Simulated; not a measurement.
# BAs: electrons along c and perpendicular to it

BAs, hexagonal, space group P6₃mc (No. 186), with a = 3.341 Å and c = 5.531 Å. The plot compares the c axis with directions perpendicular to it, at 300 K. Bands from Quantum ESPRESSO (LDA, 24 × 24 × 10 k-points) were interpolated to a fine mesh. The Boltzmann equation is solved for rigid bands with a constant relaxation time τ. The cell was relaxed with the same functional.

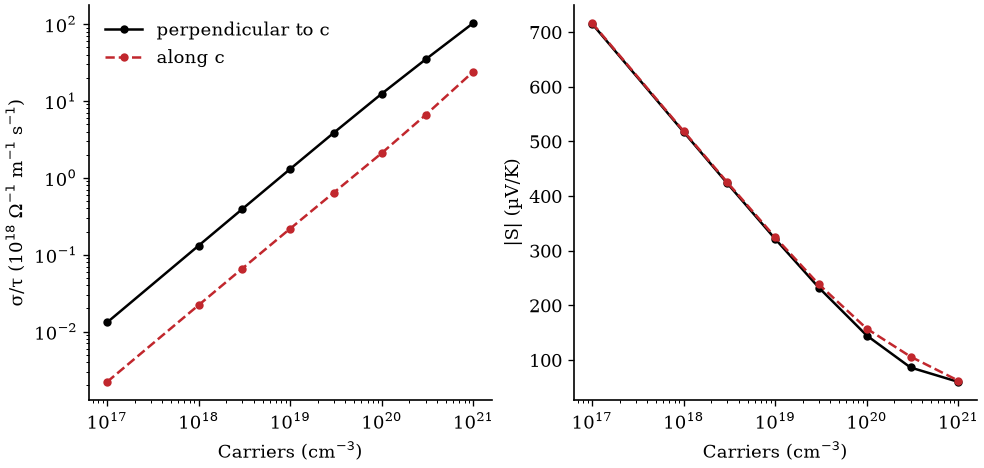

At 10²⁰ electrons per cm³ σ/τ is 5.9 times as large perpendicular to c as along it, while |S| differs by 13 µV/K (145 perpendicular to c, 157 along it). That is typical of a band with unequal masses: the masses set the conductivity in each direction, while the Seebeck coefficient depends mainly on where the Fermi level lies. The ratio is that of σ/τ; a relaxation time that depends on direction would change it. The runs have no spin–orbit coupling. BAs normally takes another structure (F4̄3m).

Values given without a source come from calculations.

Wall times in the study that this comes from, which may hold more runs than are used here (Quantum ESPRESSO's pw.x, LDA, BAs, 4 atoms, cutoff 40 Ry), all on 4 MPI ranks of Arm Neoverse V2, shared host:

| run | k-mesh | dense mesh | runs | wall time |
| --- | --- | --- | --- | --- |
| SCF | 6×6×4 | – | 1 | 2.9 s |
| cell relaxation | 9×9×4 | – | 1 | 21 s |
| SCF | 9×9×4 | – | 1 | 5.1 s |
| states at fixed density | 24×24×10 | 24×24×10 | 1 | 38 s |
| bands at fixed density | – | – | 2 | 8.4 to 17 s each |

Each time is that of one step. Some steps read the files of earlier runs, which need not all be listed here.

[This study's Quantum ESPRESSO runs used version 7.5.]
